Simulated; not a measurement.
# Which axis? Three views of SnBr₂

SnBr₂ in the trigonal space group P3̄m1, with a = 4.382 Å and c = 6.112 Å. The picture shows the structure after relaxing cell and atoms with PBEsol.

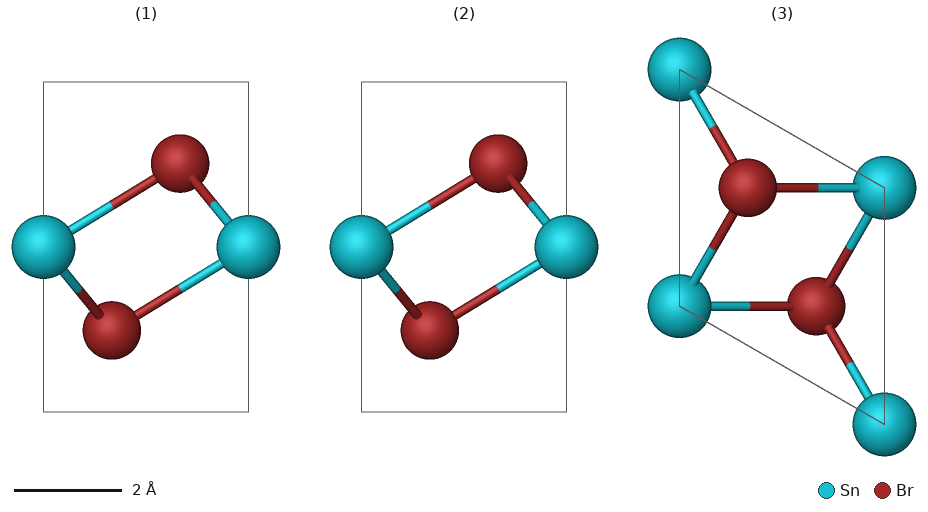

## Exercises

1. Which panel looks down c?

## Answers

1. Panel (3). Down c the outline of a hexagonal cell is a rhombus with angles of 60° and 120°, 4.38 Å on a side. The other two show rectangles of 3.80 by 6.11 Å, since a and b make an angle of 120° and so one of them is seen foreshortened.

Atoms that lie behind one another merge in such a view: the 6 balls drawn show at 4 places down a, 4 places down b and 6 places down c.

The run says nothing on whether this crystal structure is the stable one.

Cost of the run (cell relaxation, PBEsol, SnBr2, 3 atoms, k-mesh 9×9×6, cutoff 420 eV): 19 s of wall time on 4 threads of Arm Neoverse V1, shared host.
